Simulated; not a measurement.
# AlGaN2 (P-4m2): phonons and vibrational spectra, part 2 of 2

Wanted: phonon frequencies of AlGaN2 (P-4m2) and what follows from them.

DFT LDA, scalar-relativistic, plane waves, norm-conserving pseudopotentials.

So far. Step 3 (Relaxing to small forces for the phonons): The largest force component left is 0.38 meV/Å and the pressure is -0.002 GPa, within the tolerances set. The cell now holds 10.60 Å³/atom. The relaxed cell has a = 3.111, c = 4.379 Å (conventional setting).

**4. Zone-centre response**

The zone centre is the only wavevector solved here; it holds the modes that light can see, as far as symmetry allows. The response to a homogeneous field gives the Born charges and the dielectric tensor, and its change with displacement the Raman tensors.

input.yaml reads:

```yaml
crystal:
  lattice:
    - [3.1113164584, 0.0, 0.0]
    - [0.0, 3.1113164584, 0.0]
    - [0.0, 0.0, 4.3790390907]
  atoms:
    - { symbol: Al, position: [0.5, 0.5, 0.5] }
    - { symbol: Ga, position: [0.0, 0.0, 0.0] }
    - { symbol: "N", position: [0.5, 0.0, 0.7396584395] }
    - { symbol: "N", position: [0.0, 0.5, 0.2603415605] }
kpoints:
  mp_grid: { grid: [8, 8, 4] }
hamiltonian:
  xc: lda
  pseudopotentials: { kind: nc }
scf:
  occupations: { method: fixed }
output:
  eigenvalues: true
phonons:
  method: dfpt
  dielectric: true
  rigid_motions: translations
  raman: true
```

Started as:

```
$ dft run input.yaml --threads 4 --pin off --max-ram 7168MiB --backend cpu --events-out ev --progress --plain --runs-dir out
```

Output:

```text
[...]
Crystal: 4 atoms, lattice volume = 42.390 Å³
Basis set: ecut = 1142.878222 eV, 3713 PW (Γ), exchange–correlation on 72×72×100 points (8 copies of the dense FFT grid, shifted against one another)
Bands: 17, of which v1, the nominal top of the filled ones, is band 13 counted from 1 (12 counted from 0)
Symmetry: 8 space group operations
k-points: 132 of 256 (irreducible under 1 space group operation, time reversal used)
[...]
SCF iter   1: F=—  HF=-2712.692110 eV  |F-HF|=—  |Δ(HF+E_count)|=         —  Δρ=1.17e-1  dr2=6.47e0  ethr=3.10e-3  ⟨swp⟩=5.5  Hψ=10793  notcnv=0  defer=258
[...]
SCF iter   9: F=-2710.701742 eV  HF=-2710.701742 eV  |F-HF|=4.55e-12  |Δ(HF+E_count)|=  2.09e-11  Δρ=2.09e-7  dr2=7.45e-12  ethr=1.00e-12  ⟨swp⟩=8.4  Hψ=14871  notcnv=0
SCF 1 converged in 9 iterations: F = -2710.701742 eV  dr2 = 7.45e-12
DFPT response loops at Γ: preconditioner auto → none (the input reference at scf.mixing.eps_inf says where Resta's filter doesn't serve); β = 0.50; Broyden in place of MSR1
── the response to a field inside a basis, on 10×10×8 k-points: an SCF that follows is theirs, and a resumed run solves both again ──
Bands: 14, of which v1, the nominal top of the filled ones, is band 13 counted from 1 (12 counted from 0)
k-points: 60
[...]
Eigensolver: Dense (60 Hₖ)
SCF iter   1: F=—  HF=-2710.696603 eV  |F-HF|=—  |Δ(HF+E_count)|=         —  Δρ=1.39e-4  dr2=7.22e-7  ethr=1.00e-1
[...]
SCF iter   5: F=-2710.696604 eV  HF=-2710.696604 eV  |F-HF|=5.00e-12  |Δ(HF+E_count)|=  1.91e-11  Δρ=3.81e-7  dr2=1.48e-11  ethr=1.69e-12
SCF 1 converged in 5 iterations: F = -2710.696604 eV  dr2 = 1.48e-11
[...]
WARN: field response: ε∞ stands inside a basis, on 10×10×8 points; the force constants stand on the 8×8×4 k-mesh, whose period is 11.05 times the interband length at k = (0.0000, 0.0000, 0.0000), direct gap 3.111 eV, under 14: take them and everything formed from them as unconverged, and compare with a denser kpoints.mp_grid
SCF converged after 9 iterations
Free energy (F): -2710.701742 eV
[...]
Internal energy: -2710.701742 eV  (E = F + TS)
E sigma→0 (E₀):  -2710.701742 eV
Fermi energy:    8.958277 eV
[...]
--- Band table (eV; the first three rows and the last of 132) ---
  k-point 0: bands = [... 9 lower, 6.5454, 8.7319, 8.9583, 8.9583, 12.0688, 12.4922, 16.5893, 20.3077]
  k-point 1: bands = [... 9 lower, 6.8218, 7.6616, 8.5614, 8.5614, 12.9649, 13.5128, 16.9103, 19.2259]
  k-point 2: bands = [... 9 lower, 7.3421, 7.3421, 7.9261, 7.9261, 14.3114, 14.4366, 17.0230, 18.2498]
  k-point 131: bands = [... 9 lower, 4.8288, 5.5960, 5.6036, 5.6036, 15.1556, 15.1556, 18.0036, 19.8900]
--- Phonons (Γ-DFPT): 7 representative perturbations + reference, on 132 of 256 k-points (Σ response iterations 21) ---
  k mesh reduced under 1 symmetry operation, with k and −k counted as one. Each operation leaves every solved perturbation unchanged. A smaller set is not considered because the run solves the response to a homogeneous field
  ASR residual: 2.148e-4 → 0.000e0 eV/Å²; symmetrization residual: 1.361e-5 eV/Å²
  ASR residual per site (eV/Å²): 1.46e-5 2.15e-4 2.98e-5 2.98e-5
  Γ frequencies (cm⁻¹): 0.00 0.00 0.00 260.03 260.03 444.81 586.23 586.23 631.63 684.25 684.25 707.33
  ε∞ (high-frequency dielectric tensor):
        5.056617     0.000000    -0.000000
        0.000000     5.056617     0.000000
       -0.000000     0.000000     5.037229
  ε⁰ (static dielectric tensor: ions relaxed, cell fixed):
        9.040501     0.000000    -0.000000
        0.000000     9.040501    -0.000000
       -0.000000    -0.000000     9.099492
  ε⁰ − ε∞ (ionic part):
        3.983885     0.000000    -0.000000
        0.000000     3.983885    -0.000000
       -0.000000    -0.000000     4.062263
  softest optical mode at Γ: 260.03 cm⁻¹; the repairs (sum rule, projections) moved no ω² at Γ by more than (2.00 cm⁻¹)²
  Born effective charges Z* (e; rows j = field, columns β = displacement):
    site 0:
         2.49930    0.00000   -0.00000
         0.00000    2.49930    0.00000
        -0.00000    0.00000    2.70743
    site 1:
         2.62027    0.00000    0.00000
         0.00000    2.62027    0.00000
         0.00000    0.00000    2.45504
    site 2:
        -2.70707    0.00000   -0.00000
         0.00000   -2.41250    0.00000
         0.00000    0.00000   -2.58124
    site 3:
        -2.41250    0.00000    0.00000
         0.00000   -2.70707    0.00000
        -0.00000    0.00000   -2.58124
  Z* charge neutrality: 2.862e-4 e pre-enforcement
  solved inside a basis spanned on kpoints, on 10×10×8 k-points transformed towards the longest dipole: ε∞ is read to err by 1.4e-2, Z* by 1.4e-2 e (field_mesh: kpoints solves on kpoints); Z* is corrected for what the basis lacks
  Raman tensors (in the event stream and the table raman_tensors.tsv): an entry may err by 5.1e-3 Å², one of the second-order susceptibility by 8.4e-3 pm/V (basis, points and sum rule); their sum over the sites missed zero by 5.602e-5 Å² ahead of its enforcement
  optical modes at Γ without the LO–TO term, one row a degenerate level:
      ω (cm⁻¹)  modes    IR ((D/Å)²/amu)  static Raman (Å⁴/amu)  depolarisation
        260.03      2             0.4158                 0.7577           0.750
        444.81      1             1.9679                 1.7663           0.750
        586.23      2            36.2623                27.1886           0.750
        631.63      1            28.2425                 6.6711           0.750
        684.25      2            21.8610                 1.8128           0.750
        707.33      1             0.0000                20.6402           0.011
  optical modes at Γ + LO–TO along q̂ = [1.0000, 0.0000, 0.0000]:
      ω (cm⁻¹)  modes    IR ((D/Å)²/amu)  static Raman (Å⁴/amu)  depolarisation
        260.03      1             0.2079                 0.3789           0.750
        262.09      1             0.0558                 0.4957           0.750
        444.81      1             1.9679                 1.7663           0.750
        586.23      1            18.1311                13.5943           0.750
        631.63      1            28.2425                 6.6711           0.750
        638.78      1             1.3655                 6.4119           0.750
        684.25      1            10.9305                 0.9064           0.750
        707.33      1             0.0000                20.6402           0.011
        833.05      1            27.8482                20.1066           0.750
  optical modes at Γ + LO–TO along q̂ = [0.0000, 1.0000, 0.0000]:
      ω (cm⁻¹)  modes    IR ((D/Å)²/amu)  static Raman (Å⁴/amu)  depolarisation
        260.03      1             0.2079                 0.3789           0.750
        262.09      1             0.0558                 0.4957           0.750
        444.81      1             1.9679                 1.7663           0.750
        586.23      1            18.1311                13.5943           0.750
        631.63      1            28.2425                 6.6711           0.750
        638.78      1             1.3655                 6.4119           0.750
        684.25      1            10.9305                 0.9064           0.750
        707.33      1             0.0000                20.6402           0.011
        833.05      1            27.8482                20.1066           0.750
  optical modes at Γ + LO–TO along q̂ = [0.0000, 0.0000, 1.0000]:
      ω (cm⁻¹)  modes    IR ((D/Å)²/amu)  static Raman (Å⁴/amu)  depolarisation
        260.03      2             0.4158                 0.7577           0.750
        453.70      1             0.3172                 1.1353           0.750
        586.23      2            36.2623                27.1886           0.750
        684.25      2            21.8610                 1.8128           0.750
        707.33      1             0.0000                20.6402           0.011
        832.30      1            29.8933                17.9500           0.750
```

The job ended after 5.9 min (4 threads of Arm Neoverse N1, shared host; peak memory 1.7 GiB; 23 min of CPU time).

This step gave:

- sum-rule residual before enforcement: 2.15e-4 eV/Å²
- miss of the charge sum rule: 2.86e-4 e
- estimated error of the dielectric tensor: 0.01388
- estimated error of the Born charges: 0.01432 e
- point group: -42m
- highest optical mode at the zone centre (no LO-TO term): 707.3 cm⁻¹
- lowest optical zone-centre mode: 260.0 cm⁻¹
- mean high-frequency dielectric constant: 5.050
- largest Born charge (third of the trace): 2.569 e
- mean static dielectric constant: 9.060
- top of the zone-centre spectrum with the field: 833.0 cm⁻¹

Without the LO-TO term. Patterns of degenerate modes are one choice out of their space. The modes at Γ (shares of kinetic energy by element, %):

| mode | frequency (cm⁻¹) | symmetry | Al % | Ga % | N % |
| --- | --- | --- | --- | --- | --- |
| 1 | 0.0 | acoustic | 22 | 56 | 22 |
| 2 | 0.0 | acoustic | 22 | 56 | 22 |
| 3 | 0.0 | acoustic | 22 | 56 | 22 |
| 4 | 260.0 | E | 47 | 35 | 18 |
| 5 | 260.0 | E | 47 | 35 | 18 |
| 6 | 444.8 | B2 | 38 | 43 | 19 |
| 7 | 586.2 | E | 4 | 9 | 87 |
| 8 | 586.2 | E | 4 | 9 | 87 |
| 9 | 631.6 | B2 | 40 | 1 | 59 |
| 10 | 684.2 | E | 27 | 0 | 73 |
| 11 | 684.2 | E | 27 | 0 | 73 |
| 12 | 707.3 | A1 | 0 | 0 | 100 |

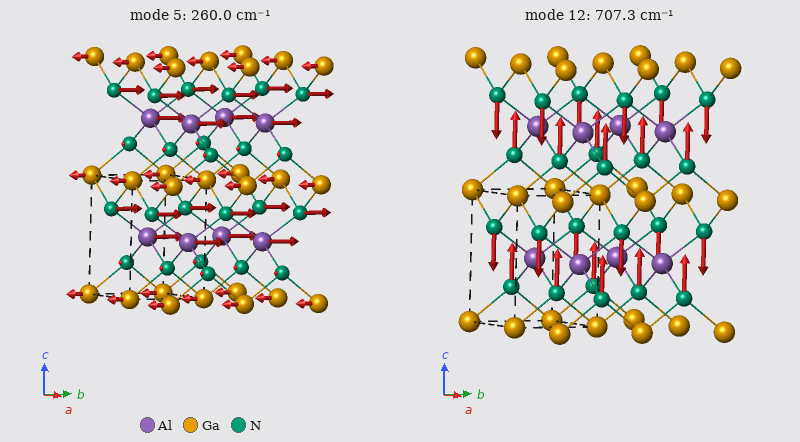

Displacement patterns of modes 5 and 12 at Γ; arrows are exaggerated. 2×2×2 cells are drawn. Some periodic images of atoms are drawn too.

Optical modes at the zone centre, without and with the macroscopic field of the longitudinal modes; each column is sorted by frequency, so a row need not hold one and the same mode. Modes with and without the field, by row:

| rank among optical modes | no field (cm⁻¹) | q along (1, 0, 0) (cm⁻¹) | q along (0, 0, 1) (cm⁻¹) |
| --- | --- | --- | --- |
| 1 | 260 | 260 | 260 |
| 2 | 260 | 262.1 | 260 |
| 3 | 444.8 | 444.8 | 453.7 |
| 4 | 586.2 | 586.2 | 586.2 |
| 5 | 586.2 | 631.6 | 586.2 |
| 6 | 631.6 | 638.8 | 684.2 |
| 7 | 684.2 | 684.2 | 684.2 |
| 8 | 684.2 | 707.3 | 707.3 |
| 9 | 707.3 | 833 | 832.3 |

Born charge (rows field, columns displacement) (e), principal values of the symmetric part by kind of site:

| atom | atoms with these values | low | middle | high | mean |
| --- | --- | --- | --- | --- | --- |
| Al1 | 1 | 2.50 | 2.50 | 2.71 | 2.57 |
| Ga2 | 1 | 2.46 | 2.62 | 2.62 | 2.57 |
| N3 | 2 | -2.71 | -2.58 | -2.41 | -2.57 |

In full for Al1:

```
2.50 0.00 0.00
0.00 2.50 0.00
0.00 0.00 2.71
```

High-frequency dielectric tensor:

```
5.06 0.00 0.00
0.00 5.06 0.00
0.00 0.00 5.04
```

Static dielectric tensor (ions relaxed, fixed cell):

```
9.04 0.00 0.00
0.00 9.04 0.00
0.00 0.00 9.10
```

Transverse modes. Lines of the infrared spectrum (strongest = 100):

| position (cm⁻¹) | label | relative intensity |
| --- | --- | --- |
| 260 | E | 1.1 |
| 445 | B2 | 5.4 |
| 586 | E | 100 |
| 632 | B2 | 78 |
| 684 | E | 60 |
| 707 | A1 | 0.0 |

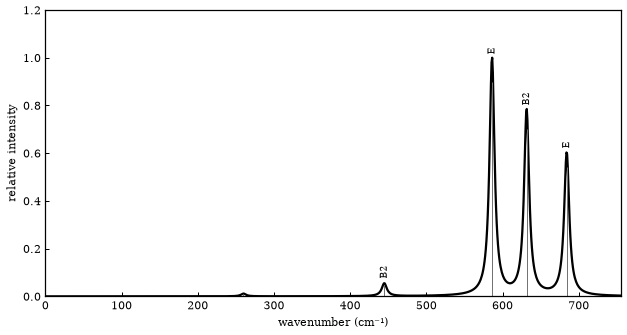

The infrared spectrum, broadened with Lorentzians of width 8 cm⁻¹; bars mark the lines.

Activity x (w_L - w)^4 (n + 1)/w, 532 nm, 300 K; modes without the macroscopic field alone. Lines of the Raman spectrum (strongest = 100):

| position (cm⁻¹) | label | relative intensity |
| --- | --- | --- |
| 260 | E | 8.9 |
| 445 | B2 | 9.4 |
| 586 | E | 100 |
| 632 | B2 | 22 |
| 684 | E | 5.5 |
| 707 | A1 | 60 |

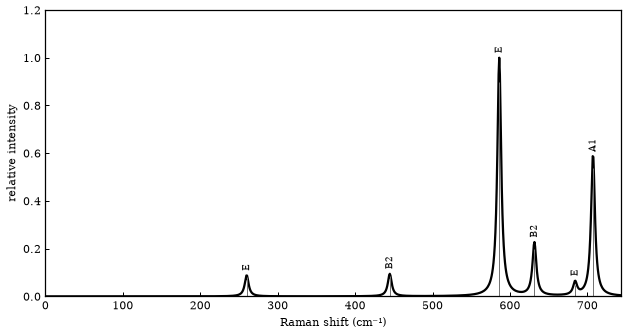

The Raman spectrum, broadened with Lorentzians of width 6 cm⁻¹; bars mark the lines.

Static second-order susceptibility (pm/V), twice the coefficient d of second-harmonic generation. Second order susceptibility, by row:

| field along | xx | yy | zz | yz | xz | xy |
| --- | --- | --- | --- | --- | --- | --- |
| x | 0 | 0 | 0 | 0 | -4.96 | 0 |
| y | 0 | 0 | 0 | 4.96 | 0 | 0 |
| z | -4.96 | 4.96 | 0 | 0 | 0 | 0 |

Before it was imposed, the acoustic sum rule was missed by 2.1e-4 eV/Å² and the charge sum rule by 2.9e-4 e. Small misses are needed for a sound result but don't prove that mesh and cutoff are converged. The lowest optical mode is real, 260 cm⁻¹.

The log warns of the k mesh: “the force constants stand on the 8×8×4 k-mesh, whose period is 11.05 times the interband length at k = (0.0000, 0.0000, 0.0000), direct gap 3.111 eV, under 14: take them and everything formed from them as unconverged”.

**5. Isotope substitution, element Ga, natural mass 69.723 amu**

An isotope changes the mass and not the force constants, so no new electronic calculation is needed; the shifts show which modes move this element.

The same force constants with the mass of Ga changed from 69.723 to 70.925 u (phonopy, no LO-TO term). Both lists are sorted by frequency; levels can cross, so a row need not hold one and the same mode. Modes under 3 cm⁻¹ are left out. Isotope shifts, by row:

| q | rank | natural mass (cm⁻¹) | changed mass (cm⁻¹) |
| --- | --- | --- | --- |
| 0 0 0 | 4 | 260 | 259.3 |
| 0 0 0 | 5 | 260 | 259.3 |
| 0 0 0 | 6 | 444.8 | 443.2 |
| 0 0 0 | 7 | 586.2 | 585.8 |
| 0 0 0 | 8 | 586.2 | 585.8 |
| 0 0 0 | 9 | 631.6 | 631.6 |
| 0 0 0 | 10 | 684.2 | 684.2 |
| 0 0 0 | 11 | 684.2 | 684.2 |
| 0 0 0 | 12 | 707.3 | 707.3 |

A mode of this element alone would shift by -0.85 %. The highest zone-centre frequency without the field goes from 707.3 to 707.3 cm⁻¹ (+0.0 %). The product of the frequency ratios over all optical modes at Γ is 0.989; the product rule, (m/m′)^(3k/2) (M′/M)^(3/2) with k = 1 such atoms and M the mass of the cell, gives 0.989.

**6. Another isotope, element N, natural mass 14.007 amu**

The same for N, from 14.01 to 15.00 u.

The same force constants with the mass of N changed from 14.007 to 15.000 u (phonopy, no LO-TO term). Both lists are sorted by frequency; levels can cross, so a row need not hold one and the same mode. Modes under 3 cm⁻¹ are left out. Isotope shifts, by row:

| q | rank | natural mass (cm⁻¹) | changed mass (cm⁻¹) |
| --- | --- | --- | --- |
| 0 0 0 | 4 | 260 | 258.4 |
| 0 0 0 | 5 | 260 | 258.4 |
| 0 0 0 | 6 | 444.8 | 441.8 |
| 0 0 0 | 7 | 586.2 | 569.1 |
| 0 0 0 | 8 | 586.2 | 569.1 |
| 0 0 0 | 9 | 631.6 | 619.4 |
| 0 0 0 | 10 | 684.2 | 667.7 |
| 0 0 0 | 11 | 684.2 | 667.7 |
| 0 0 0 | 12 | 707.3 | 683.5 |

A mode of this element alone would shift by -3.37 %. The highest zone-centre frequency without the field goes from 707.3 to 683.5 cm⁻¹ (-3.4 %). The product of the frequency ratios over all optical modes at Γ is 0.834; the product rule, (m/m′)^(3k/2) (M′/M)^(3/2) with k = 2 such atoms and M the mass of the cell, gives 0.834.

**7. Results**

```
space group after relaxation (within 0.01 Å)            : P-4m2
volume per atom                                         : 10.6 Å³
gap on the k-mesh                                       : 3.11 eV
highest optical mode at the zone centre (no LO-TO term) : 707 cm⁻¹
top of the zone-centre spectrum with the field          : 833 cm⁻¹
lowest optical zone-centre mode                         : 260 cm⁻¹
mean high-frequency dielectric constant                 : 5.05
mean static dielectric constant                         : 9.06
largest Born charge (third of the trace)                : 2.57 e
imaginary modes at Γ (the only wavevector solved)       : none
```

**Reading.** The structure is stable against zone-centre distortions, since no mode there is imaginary; other wavevectors were not solved, so zone-boundary instabilities are untested. Without the field, the optical modes at Γ span 260 to 707 cm⁻¹. No dispersion was computed. The highest mode in this list at Γ, 707.3 cm⁻¹, is mostly motion of N (100 % of the kinetic energy). With the macroscopic field of the longitudinal modes the top of the zone-centre spectrum lies at 833 cm⁻¹, against 707 cm⁻¹ without it. Lattice motion raises the mean dielectric constant from 5.050 to 9.060. The strongest infrared line is at 586 cm⁻¹. Averaged over orientations, the strongest Raman line at 532 nm and 300 K is at 586 cm⁻¹, among the modes without the field; their longitudinal partners can be Raman active too. With the field response the log warns that the k mesh is coarse for the force constants too, so the frequencies may not be converged. These are harmonic frequencies at zero temperature: anharmonic shifts, linewidths and thermal expansion are left out.

[Logs are printed without paths, hosts, clocks, repeated set-up lines and the standing remarks that a program may print on its own settings, such as how far it seeks lower states.]

[Hosts, paths, dates, database ids (printed as entryN), source tags and the programs' standing remarks are cut or masked in the printed files.]
